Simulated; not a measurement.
# Magnons of FeO

FeO (space group I4/mmm, No. 139), with a = 3.204 Å and c = 4.167 Å. Magnons computed with PBEsol with a Hubbard term (U − J = 4.5 eV on Fe, a chosen value on which the result depends), from exchange couplings between the atomic moments.

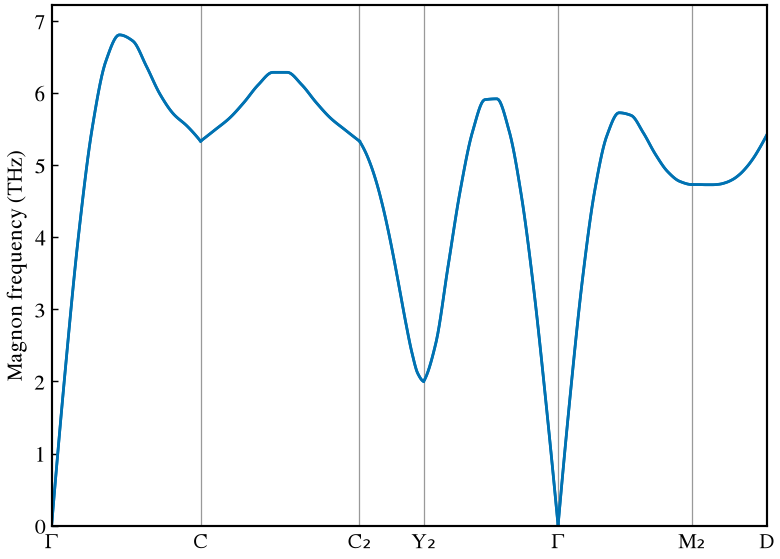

The order computed is antiferromagnetic, with moments of 3.38 μB on Fe. It is the lowest of the few orders that were tried for this material, which needn't be the order found in nature. Two branches, one for each magnetic atom of the cell and coinciding, reach up to 6.81 THz, between Γ and C, about 45 % of the way from Γ. From Γ towards C the energy starts out roughly in proportion to the wavevector, as it should in an antiferromagnet. The path runs in the Brillouin zone of the magnetic cell, which is smaller than that of the crystal. Spin–orbit coupling, which would open a small gap at Γ, is left out.

The structure is taken as given: this run doesn't tell whether it is the form that the compound takes at room conditions.

Cost of the run (SCF, exchange couplings and bands, from a saved state, PBEsol+U, spin-polarised, FeO, 4 atoms, k-mesh 10×10×6, cutoff 420 eV): 20 min of wall time on 4 threads of Arm Neoverse V1, shared host. The earlier runs whose files it reads are not counted.
